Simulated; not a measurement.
# ScGa3 (Pm-3m): phonon-mediated transition temperature

What Tc do the phonons of ScGa3 (Pm-3m) give, and how does it depend on μ*? The cell shown first is a relaxed one, from steps not shown here.

Method: DFT PBEsol, scalar-relativistic, plane waves, PAW.

**Measured values to reproduce.**

“Type-I superconductivity in ScGa3 and LuGa3 single crystals” (2012, arxiv:1205.6836) reports for ScGa3, by specific heat, magnetization and resistivity (Ga-flux-grown single crystal, annealed): superconducting transition temperature (zero-field critical temperature) 2.1 ± 0.2 K.

## (1) The cell after earlier relaxation steps

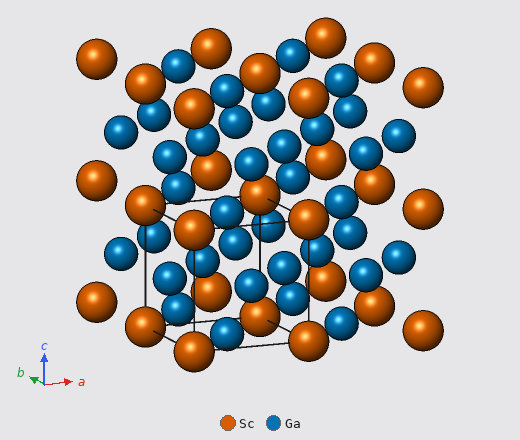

The cell as given, slightly off an axis (scandium orange, gallium blue). 2×2×2 cells are drawn. Some periodic images of atoms are drawn too.

## (2) Electron–phonon run: q 2×2×2, k 6×6×6, scattering 8×8×8

The run that gives the couplings also evaluates McMillan's and Allen and Dynes's formulas and, where asked, the Eliashberg equations, over a range of μ*.

input.yaml

```yaml
crystal:
  lattice:
    - [4.0522004137, 0.0, 0.0]
    - [0.0, 4.0522004137, 0.0]
    - [0.0, 0.0, 4.0522004137]
  atoms:
    - { symbol: Sc, position: [0.0, 0.0, 0.0] }
    - { symbol: Ga, position: [0.0, 0.5, 0.5] }
    - { symbol: Ga, position: [0.5, 0.0, 0.5] }
    - { symbol: Ga, position: [0.5, 0.5, 0.0] }
kpoints:
  mp_grid: { grid: [6, 6, 6] }
hamiltonian:
  xc: pbesol
scf:
  occupations: { method: methfessel_paxton, width: 0.2 }
output:
  eigenvalues: true
phonons:
  method: dfpt
  qmesh: [2, 2, 2]
  temperatures: { t_max: 1000, t_step: 50 }
  qpath:
    path:
      - [[0.0, 0.0, 0.0], [0.0, 0.5, 0.0], [0.5, 0.5, 0.0], [0.0, 0.0, 0.0], [0.5, 0.5, 0.5], [0.0, 0.5, 0.0]]
      - [[0.5, 0.5, 0.5], [0.5, 0.5, 0.0]]
    npoints: 10
  electrical_resistivity:
    mesh: [8, 8, 8]
    temperatures: [20.0, 50.0, 80.0, 100.0, 150.0, 200.0, 273.0, 300.0, 400.0, 500.0, 600.0, 800.0]
  superconductivity: { mesh: [8, 8, 8] }
```

Started as:

```bash
> dft run input.yaml --threads 8 --pin off --max-ram 16384MiB --backend cpu --events-out ev --progress --plain --runs-dir out
```

Numbers of over 12 decimals in the logs are rounded to 6 here.

The program printed:

```text
Engine: dft, aarch64-unknown-linux-gnu
Pseudopotentials: kind: paw
Pseudopotential: Sc, paw, valence charge 11, recommended cutoff 420 eV (normal), Sc.paw
Pseudopotential: Ga, paw, valence charge 13, recommended cutoff 420 eV (normal), Ga.paw
Functional definition: PBEsol
  exchange = pbesol_x
  correlation = pbesol_c
Crystal: 4 atoms, lattice volume = 66.538 Å³
Basis set: ecut = 420 eV, 1309 PW (Γ), exchange–correlation on 60×60×60 points (8 copies of the dense FFT grid, shifted against one another)
Bands: 30, of which v1, the nominal top of the filled ones, is band 25 counted from 1 (24 counted from 0)
Symmetry: 48 space group operations
k-points: 20 of 216
Non-local potential: Sc, projectors of the file, l = 0: 3, l = 1: 2, l = 2: 3, l = 3: 1
Non-local potential: Ga, projectors of the file, l = 0: 2, l = 1: 2, l = 2: 3, l = 3: 1
PAW form: soft (Blöchl's): semilocal exchange-correlation on the pseudo side does not see the compensation charge
PAW frozen core: Sc, regenerated for the run's functional, and the local potential with it (the file was generated under x = pbe(κ = 0.804, μ = 0.219515), c = pbe(β = 0.066725))
PAW frozen core: Ga, regenerated for the run's functional, and the local potential with it (the file was generated under x = pbe(κ = 0.804, μ = 0.219515), c = pbe(β = 0.066725))
PAW one-centre angular grid: Sc, 590 points (default); XC on 64 Gauss nodes
PAW one-centre angular grid: Ga, 590 points (default); XC on 64 Gauss nodes
Initial density: superposition of atomic densities (neutral atoms: chi_scale 0, normalization atom), corrected by the library's trained network
Initial wavefunctions: pseudopotential atomic-orbital guess
Functional: x = pbesol(κ = 0.804, μ = 0.123457), c = pbesol(β = 0.046)
SCF iter   1: F=—  HF=-13343.223745 eV  |F-HF|=—  |Δ(HF+E_count)|=         —  Δρ=3.86e-3  dr2=1.59e-2  ethr=1.77e-3  ⟨swp⟩=5.2  Hψ=2075  notcnv=0
preconditioner: auto → Resta (q_TF=auto, 2.601 Å⁻¹)  ε∞=4.9  [insulator: Δε(μ)=0.304 eV  Ē_g=15.946 eV  σ=0.200 eV  W_gap=0.85  n_scr=18 (ndim 8)  ℏωp=31.5 eV  f_vac=0.000  D(μ)=0.57/eV (n_scr^D=0)  ε∞_Penn≈4.9]
SCF iter   2: F=—  HF=-13343.219581 eV  |F-HF|=—  |Δ(HF+E_count)|=   4.16e-3  S|Δr|=    0.00e0  Δρ=1.90e-3  dr2=4.71e-3  ethr=3.18e-5  ⟨swp⟩=2.5  Hψ=1198  notcnv=0
SCF iter   3: F=—  HF=-13343.218215 eV  |F-HF|=—  |Δ(HF+E_count)|=   1.37e-3  S|Δr|=    0.00e0  Δρ=9.99e-4  dr2=8.54e-4  ethr=9.42e-6  ⟨swp⟩=2.0  Hψ=1015  notcnv=0
SCF iter   4: F=—  HF=-13343.217799 eV  |F-HF|=—  |Δ(HF+E_count)|=   4.16e-4  S|Δr|=    0.00e0  Δρ=1.66e-4  dr2=1.81e-5  ethr=1.71e-6  ⟨swp⟩=2.0  Hψ=1015  notcnv=0
SCF iter   5: F=—  HF=-13343.217799 eV  |F-HF|=—  |Δ(HF+E_count)|=   4.67e-7  S|Δr|=    0.00e0  Δρ=7.87e-5  dr2=2.85e-6  ethr=3.62e-8  ⟨swp⟩=2.0  Hψ=663  notcnv=0
SCF iter   6: F=—  HF=-13343.217803 eV  |F-HF|=—  |Δ(HF+E_count)|=   4.13e-6  S|Δr|=    0.00e0  Δρ=1.47e-5  dr2=9.18e-8  ethr=5.69e-9  ⟨swp⟩=2.0  Hψ=1025  notcnv=0
SCF iter   7: F=—  HF=-13343.217803 eV  |F-HF|=—  |Δ(HF+E_count)|=   1.87e-9  S|Δr|=    0.00e0  Δρ=2.47e-6  dr2=2.82e-9  ethr=1.84e-10  ⟨swp⟩=2.4  Hψ=851  notcnv=0
SCF iter   8: F=—  HF=-13343.217803 eV  |F-HF|=—  |Δ(HF+E_count)|=  6.35e-10  S|Δr|=    0.00e0  Δρ=4.40e-7  dr2=1.14e-10  ethr=5.63e-12  ⟨swp⟩=2.0  Hψ=1064  notcnv=0
SCF iter   9: F=-13343.217803 eV  HF=-13343.217803 eV  |F-HF|=1.82e-12  |Δ(HF+E_count)|=  1.27e-11  S|Δr|=    0.00e0  Δρ=6.55e-8  dr2=1.13e-12  ethr=1.00e-12  ⟨swp⟩=6.1  Hψ=2425  notcnv=0
SCF 1 converged in 9 iterations: F = -13343.217803 eV  dr2 = 1.13e-12
  greatest PAW one-centre occupation: 0.998 electrons in one spin orbital (limit 2), on the Sc atom at site 0 (counted from 0), in its partial waves of l = 0
Initial density: read from a saved state, or passed on in memory by an earlier SCF of this step, an earlier step, the calling program or the single point that the run made first
iter 1 solved again at ethr=2.45e-9 eV; its pass at ethr=3.10e-3 eV (dr2=1.22e-6 eV) is discarded
[...]
eigensolver tolerance schedule: the retry pair's looser diagonalisation over-reported the residual by 580845.37 of it (diagonalisation noise at 0.85 of the residual, at the tolerance the schedule requests for it); recorded, not acted on — ethr = c·dr2/N_el stays at c = 1.0e-1
preconditioner: auto → Resta (q_TF=auto, 2.601 Å⁻¹)  ε∞=4.9  [insulator: Δε(μ)=0.268 eV  Ē_g=15.987 eV  σ=0.200 eV  W_gap=0.80  n_scr=18 (ndim 8)  ℏωp=31.5 eV  f_vac=0.000  D(μ)=0.65/eV (n_scr^D=0)  ε∞_Penn≈4.9]
SCF iter   2: F=-13343.217803 eV  HF=-13343.217803 eV  |F-HF|=1.82e-12  |Δ(HF+E_count)|=  1.78e-10  S|Δr|=    0.00e0  Δρ=5.45e-8  dr2=1.29e-12  ethr=1.00e-12  ⟨swp⟩=4.8  Hψ=2212  notcnv=0
SCF 2 converged in 2 iterations: F = -13343.217803 eV  dr2 = 1.29e-12
phonons: the bands overlap, so this run is a metal and interpolates without the dipole-dipole term. If the crystal is really an insulator or semiconductor, its LO-TO splitting is missing
NSCF: frozen V_eff on 20 k-points
NSCF: frozen V_eff on 64 k-points
DFPT response loops at q = (0, 0, 0) (fractional): preconditioner auto → Kerker (q_TF=auto, 2.601 Å⁻¹) (partly filled bands, converged f_vac=0.000); β = 1.00, the filter's whole step (`scf.mixing.beta` (0.50) is not read by the response loops under this deck's `scf.mixing.preconditioner`; to damp them name `kerker` or `kerker_dos`, under which they read `scf.mixing.beta`, and type it under 1.00, their step now; both keys bind the ground state too); Broyden in place of MSR1
NSCF: frozen V_eff on 128 k-points
DFPT response loops at q = (0, 0, -0.5) (fractional): mixed as the last ones told, above
NSCF: frozen V_eff on 128 k-points
DFPT response loops at q = (0, -0.5, -0.5) (fractional): mixed as the last ones told, above
NSCF: frozen V_eff on 128 k-points
DFPT response loops at q = (-0.5, -0.5, -0.5) (fractional): mixed as the last ones told, above
SCF iter   1: F=—  HF=-13343.223745 eV  |F-HF|=—  |Δ(HF+E_count)|=         —  Δρ=3.86e-3  dr2=1.59e-2  ethr=1.77e-3  ⟨swp⟩=5.2  Hψ=2075  notcnv=0
SCF iter   2: F=—  HF=-13343.219581 eV  |F-HF|=—  |Δ(HF+E_count)|=   4.16e-3  S|Δr|=    0.00e0  Δρ=1.90e-3  dr2=4.71e-3  ethr=3.18e-5  ⟨swp⟩=2.5  Hψ=1198  notcnv=0
SCF iter   3: F=—  HF=-13343.218215 eV  |F-HF|=—  |Δ(HF+E_count)|=   1.37e-3  S|Δr|=    0.00e0  Δρ=9.99e-4  dr2=8.54e-4  ethr=9.42e-6  ⟨swp⟩=2.0  Hψ=1015  notcnv=0
SCF iter   4: F=—  HF=-13343.217799 eV  |F-HF|=—  |Δ(HF+E_count)|=   4.16e-4  S|Δr|=    0.00e0  Δρ=1.66e-4  dr2=1.81e-5  ethr=1.71e-6  ⟨swp⟩=2.0  Hψ=1015  notcnv=0
[...]
Hall coefficient in a weak field at 20 K (a third of the trace): -2.455e-10 m³/C (how far it moves between the two finest meshes is not known); by each state's relaxation time: -2.846e-10 m³/C; by a constant relaxation time: -2.696e-10 m³/C
  mean free path at 50 K (of a tensor a third of its trace): 223 nm by what each carries, 182 by the Fermi surface alone
  Hall coefficient in a weak field at 50 K (a third of the trace): -2.675e-10 m³/C (how far it moves between the two finest meshes is not known); by each state's relaxation time: -2.694e-10 m³/C; by a constant relaxation time: -2.694e-10 m³/C
  mean free path at 80 K (of a tensor a third of its trace): 64.3 nm by what each carries, 54.8 by the Fermi surface alone
  Hall coefficient in a weak field at 80 K (a third of the trace): -2.678e-10 m³/C (how far it moves between the two finest meshes is not known); by each state's relaxation time: -2.694e-10 m³/C; by a constant relaxation time: -2.697e-10 m³/C
  mean free path at 100 K (of a tensor a third of its trace): 40.5 nm by what each carries, 35.0 by the Fermi surface alone
  Hall coefficient in a weak field at 100 K (a third of the trace): -2.663e-10 m³/C (how far it moves between the two finest meshes is not known); by each state's relaxation time: -2.680e-10 m³/C; by a constant relaxation time: -2.699e-10 m³/C
  mean free path at 150 K (of a tensor a third of its trace): 20.8 nm by what each carries, 18.1 by the Fermi surface alone
  Hall coefficient in a weak field at 150 K (a third of the trace): -2.628e-10 m³/C (how far it moves between the two finest meshes is not known); by each state's relaxation time: -2.641e-10 m³/C; by a constant relaxation time: -2.699e-10 m³/C
  mean free path at 200 K (of a tensor a third of its trace): 14.2 nm by what each carries, 12.4 by the Fermi surface alone
  Hall coefficient in a weak field at 200 K (a third of the trace): -2.595e-10 m³/C (how far it moves between the two finest meshes is not known); by each state's relaxation time: -2.608e-10 m³/C; by a constant relaxation time: -2.698e-10 m³/C
  mean free path at 273 K (of a tensor a third of its trace): 10.0 nm by what each carries, 8.58 by the Fermi surface alone
  Hall coefficient in a weak field at 273 K (a third of the trace): -2.558e-10 m³/C (how far it moves between the two finest meshes is not known); by each state's relaxation time: -2.573e-10 m³/C; by a constant relaxation time: -2.699e-10 m³/C
  mean free path at 300 K (of a tensor a third of its trace): 9.08 nm by what each carries, 7.75 by the Fermi surface alone
  Hall coefficient in a weak field at 300 K (a third of the trace): -2.548e-10 m³/C (how far it moves between the two finest meshes is not known); by each state's relaxation time: -2.564e-10 m³/C; by a constant relaxation time: -2.700e-10 m³/C
  mean free path at 400 K (of a tensor a third of its trace): 6.86 nm by what each carries, 5.76 by the Fermi surface alone
  Hall coefficient in a weak field at 400 K (a third of the trace): -2.523e-10 m³/C (how far it moves between the two finest meshes is not known); by each state's relaxation time: -2.541e-10 m³/C; by a constant relaxation time: -2.704e-10 m³/C
  mean free path at 500 K (of a tensor a third of its trace): 5.59 nm by what each carries, 4.63 by the Fermi surface alone
  Hall coefficient in a weak field at 500 K (a third of the trace): -2.508e-10 m³/C (how far it moves between the two finest meshes is not known); by each state's relaxation time: -2.529e-10 m³/C; by a constant relaxation time: -2.711e-10 m³/C
  mean free path at 600 K (of a tensor a third of its trace): 4.75 nm by what each carries, 3.90 by the Fermi surface alone
  Hall coefficient in a weak field at 600 K (a third of the trace): -2.498e-10 m³/C (how far it moves between the two finest meshes is not known); by each state's relaxation time: -2.521e-10 m³/C; by a constant relaxation time: -2.718e-10 m³/C
  mean free path at 800 K (of a tensor a third of its trace): 3.68 nm by what each carries, 2.98 by the Fermi surface alone
  Hall coefficient in a weak field at 800 K (a third of the trace): -2.488e-10 m³/C (how far it moves between the two finest meshes is not known); by each state's relaxation time: -2.513e-10 m³/C; by a constant relaxation time: -2.736e-10 m³/C
  the resistivity times a path that all electrons share, by the Fermi surface of the deck's mesh alone (a third of the trace): 1.021e-15 Ω·m²
  not converged in the mesh (λ; λ_tr; the resistivity at 20 K by 11.69 %; the resistivity at 50 K by 28.38 %; the resistivity at 80 K by 29.41 %; the resistivity at 100 K by 27.91 %; the resistivity at 150 K by 26.05 %; the resistivity at 200 K by 26.47 %; the resistivity at 273 K by 28.60 %; the resistivity at 300 K by 29.48 %; the resistivity at 400 K by 32.51 %; the resistivity at 500 K by 34.68 %; the resistivity [...]
  vibrations of 8 cells: unjudged by the run; compare a larger repeat
  the changes of the potential over all sites missed a rigid shift's by 0.00 % (the site terms' by 0.06 %)
  at the force constants' own smearing the fine mesh and the k-points of their solves give squared frequencies that differ by 26.2 % of the larger at the most, at (0, -0.5, -0.5)
--- Superconductivity: potentials and phonons of a 2×2×2 supercell ---
           mesh         λ    ħω_log (meV)  μ* declared at (meV)
          8×8×8    0.4563          17.063               20.155
          4×4×4    0.3225          16.966               19.505
  λ by the species' shares of the modes' patterns: Sc 0.1243, Ga 0.3320
  with the Fermi level up to 32.6 meV (the hardest mode) off, states and modes as they are: density of states 0.7552 to 1.5447 /eV of one spin and cell, λ 0.4295 to 0.8320
  transition temperature on the deck's mesh (K), isotropic and anisotropic, restricted to the Fermi surface (FSR) and over the full bandwidth (FBW), and the last with the density of states resolved in a narrower window:
        μ*   McMillan   Allen–Dynes      iso. FSR      iso. FBW    aniso. FSR    aniso. FBW  narrow window
      0.08      2.278         2.326         2.122         2.167         2.140         2.177          2.174
      0.10      1.630         1.661         1.470         1.488         1.487         1.500          1.499
      0.12      1.101         1.121         0.964         0.972         0.979         0.984          0.985
      0.13      0.882         0.897         0.762         0.769         0.776         0.780          0.782
      0.14      0.692         0.703         0.590         0.598         0.603         0.609          0.611
      0.16      0.395         0.401         0.331         0.342         0.342         0.350          0.354
      0.20      0.084         0.085    none_found    none_found    none_found    none_found     none_found
  none_found: no transition down to 0.1 K
  isotope coefficients −∂ln Tc/∂ln M under μ* = 0.13, the force constants as they are, of the isotropic transitions restricted to the Fermi surface and over the full bandwidth: Sc 0.024 and 0.030, Ga 0.269 and 0.287
  gaps at the Fermi level over the full bandwidth under μ* = 0.1, 0.375 K: 0.183 to 0.255 meV
  gaps at the Fermi level over the full bandwidth under μ* = 0.13, 0.195 K: 0.090 to 0.135 meV
  gaps at the Fermi level over the full bandwidth under μ* = 0.16, 0.088 K: 0.038 to 0.062 meV
  not converged in the mesh (λ, the transition temperature): between neighbouring meshes, the two finest first, λ moves by 29.32 % and the anisotropic transition temperature over the full bandwidth at μ* = 0.13 by (not known); converged means that the two finest part by at most 2.00 % and 5.00 %
  vibrations of 8 cells: unjudged by the run; compare a larger repeat
  the changes of the potential over all sites missed a rigid shift's by 0.00 % (the site terms' by 0.06 %)
  at the force constants' own smearing the fine mesh and the k-points of their solves give squared frequencies that differ by 26.2 % of the larger at the most, at (0, -0.5, -0.5)
[key lines of the parts left out:]
SCF converged after 9 iterations
Free energy (F): -13343.217803 eV
Fermi energy:    12.216303 eV
```

It took 1.8 min on 8 threads of Arm Neoverse V1, shared host; peak memory 2.5 GiB.

Reading the cycles: dr2 is the Hartree energy of the density residual (eV), the measure of convergence; HF is the Harris–Foulkes estimate of the energy, which meets the free energy F at convergence.

Numbers from this step:

```yaml
volume_per_atom: 16.63 Å³
metallic_on_mesh: yes
gap_on_the_k_mesh: 0 eV
zero_point_energy: 0.1147 eV/cell
share_of_imaginary_modes_in_the_plain_interpolation_between_solved_wavevectors: 0
highest_frequency_solved_or_plainly_interpolated: 255 cm⁻¹
debye_temperature_second_moment: 304 K
resistivity_at_300_k: 13.19 μΩ cm
coupling_constant_lambda: 0.4563
density_of_states_at_the_fermi_level: 0.8042 states/eV a spin and cell
log_mean_phonon_energy_omega_log: 17.06 meV
transport_coupling_constant_lambda_tr: 0.459, 0.459, 0.459 (xx, yy, zz)
drude_plasma_energy: 6.755, 6.755, 6.755 eV (xx, yy, zz)
resistivity_times_mean_free_path: 10.21, 10.21, 10.21 × 10⁻¹⁶ Ω m² (xx, yy, zz)
second_moment_phonon_energy_omega: 20.16 meV
```

An empty cell: under 1 mK by a formula, or no transition down to the floor of the Eliashberg search. Transition temperatures:

```
  μ*  McMillan Tc (K)  Allen–Dynes Tc (K)  isotropic Fermi-surface Tc (K)  isotropic full bandwidth Tc (K)  anisotropic Fermi-surface Tc (K)  anisotropic full bandwidth Tc (K)  anisotropic narrow window Tc (K)
0.08             2.28                2.33                            2.12                             2.17                              2.14                               2.18                              2.17
 0.1             1.63                1.66                            1.47                             1.49                              1.49                                1.5                               1.5
0.12              1.1                1.12                           0.964                            0.972                             0.979                              0.984                             0.985
0.13            0.882               0.897                           0.762                            0.769                             0.776                               0.78                             0.782
0.14            0.692               0.703                            0.59                            0.598                             0.603                              0.609                             0.611
0.16            0.395               0.401                           0.331                            0.342                             0.342                               0.35                             0.354
 0.2           0.0839               0.085                               -                                -                                 -                                  -                                 -
```

[end of part 1 of 2]

[Logs are printed without paths, hosts, clocks, repeated set-up lines and the standing remarks that a program may print on its own settings, such as how far it seeks lower states.]

[Hosts, paths, dates, database ids (printed as entryN), source tags and the programs' standing remarks are cut or masked in the printed files.]
